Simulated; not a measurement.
Single-point calculation, with input and output: Sr5S5 (charge −1)

Sr5S5, charge −1, multiplicity 2, computed with UHF-MP2, frozen core/def2-SVPD.

The geometry comes from this level: PBE-D4/def2-SVP.

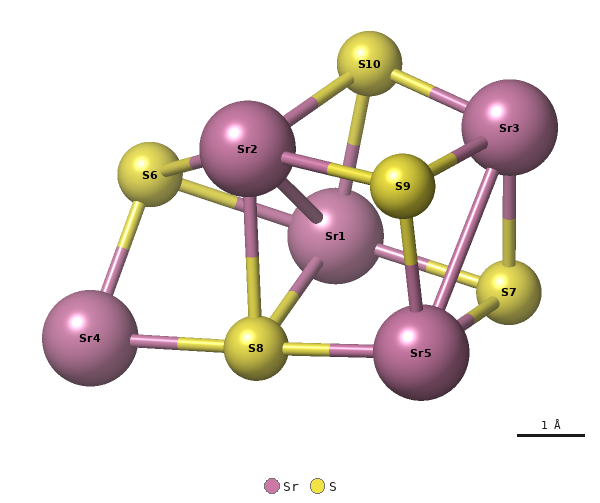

*The structure (ball-and-stick view, seen at a tilt; atoms are numbered from 1 in the order of the input). Sticks mark near contacts.*

Bond lengths as drawn: Sr–Sr 3.43 to 3.76 Å and S–Sr 2.71 to 3.07 Å.

**Summary**

| quantity | value |
| --- | --- |
| outcome | converged |
| total energy | −58253.1376 eV |
| mean-field energy | −58219.2525 eV |
| ⟨S²⟩ | 0.751 |
| SCF solution under orbital rotations | stable |
| HOMO (either spin) | −1.45 eV |
| LUMO (either spin) | 1.96 eV |
| hardware | 4 threads of Intel Xeon @ 2.50GHz, 180 GiB of memory available, shared host |
| wall time | 45 s (CPU time 2.8 min) |
| peak memory | 1.6 GiB |

**The input**
```yaml
crystal:
  periodic: [false, false, false]
  atoms:
    - {symbol: Sr, position_ang: [0.896132, 1.472828, -2.456240]}
    - {symbol: Sr, position_ang: [-0.938368, 2.145421, 0.363518]}
    - {symbol: Sr, position_ang: [1.817032, 4.856644, -0.585399]}
    - {symbol: Sr, position_ang: [-0.859664, -1.850917, -0.739786]}
    - {symbol: Sr, position_ang: [3.056370, 1.672414, 0.990414]}
    - {symbol: S, position_ang: [-1.813422, 0.419726, -1.881189]}
    - {symbol: S, position_ang: [3.430583, 2.752501, -1.556805]}
    - {symbol: S, position_ang: [1.132355, -0.106708, 0.168468]}
    - {symbol: S, position_ang: [1.206588, 3.575763, 1.855520]}
    - {symbol: S, position_ang: [-0.419305, 3.932627, -1.824103]}
basis:
  gaussian: {orbitals: def2-SVPD, initial_orbitals: start.molden}
total_charge: -1
magnetization: {spin_polarized: true, initial_magnetization: 1}
correlation: {method: mp2}
scf: {omitted_lower_state_checks: [starts]}
output: {orbitals: {seedname: orbitals}}
```

Launch command:
```bash
dft run in.yaml --threads 4 --pin off --events-out ev --progress --plain --max-ram 6963MiB
```

**Log**
```
Functional definition: HF
  name "HF"
  cite "Fock, Z. Phys. 61, 126 (1930) doi:10.1007/BF01340294"
  parent pbe
  exchange = exact_x
  correlation = 0
these checks for a lower state are left out or cut short: starts
2525 factors; integrals over basis functions are off by at most 6.2e-5 eV
mean field evaluation 1: about -58215.6658 eV, gradient 2.3e1 eV
mean field evaluation 2: about -58217.6744 eV, gradient 2.2e0 eV
mean field evaluation 4: about -58219.1773 eV, gradient 2.2e0 eV
mean field evaluation 8: about -58219.2525 eV, gradient 1.2e-3 eV
mean field -58219.25245973 eV, -2139.5180654685 hartree, gradient 3.1e-6 eV, S^2 0.750711; 0 other end points of the search recorded, 0 dependent functions left out
25 core orbitals not correlated: weight in the atoms' cores, before any rotation towards them, 1.000 or more for the frozen orbitals, at most 0.000 for the correlated occupied ones
reference -58219.25245973 eV, -2139.5180654685 hartree; 41, 40 occupied and 199, 200 virtual orbitals, 2525 factors
second order -33.88514501 eV of doubles, -0.00000000 eV of singles
Total energy: -58253.13760474 eV, -2140.7633215793 hartree
Checks for a lower state left out: starts
```

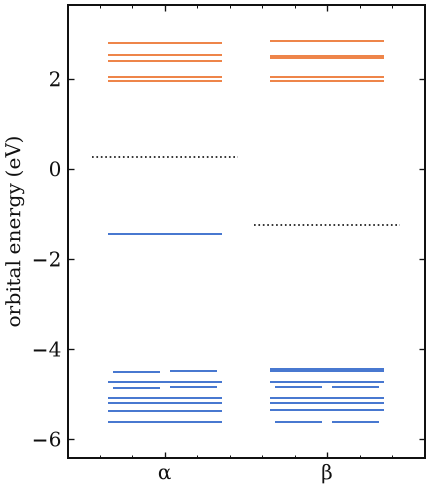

*Orbital energies near the frontier for α and β spins; the dotted line parts filled from empty levels, and levels within 0.02 eV of each other stand side by side.*

α: highest filled −1.45 eV, lowest empty 1.96 eV, 3.41 eV apart; β: highest filled −4.44 eV, lowest empty 1.96 eV, 6.40 eV apart.
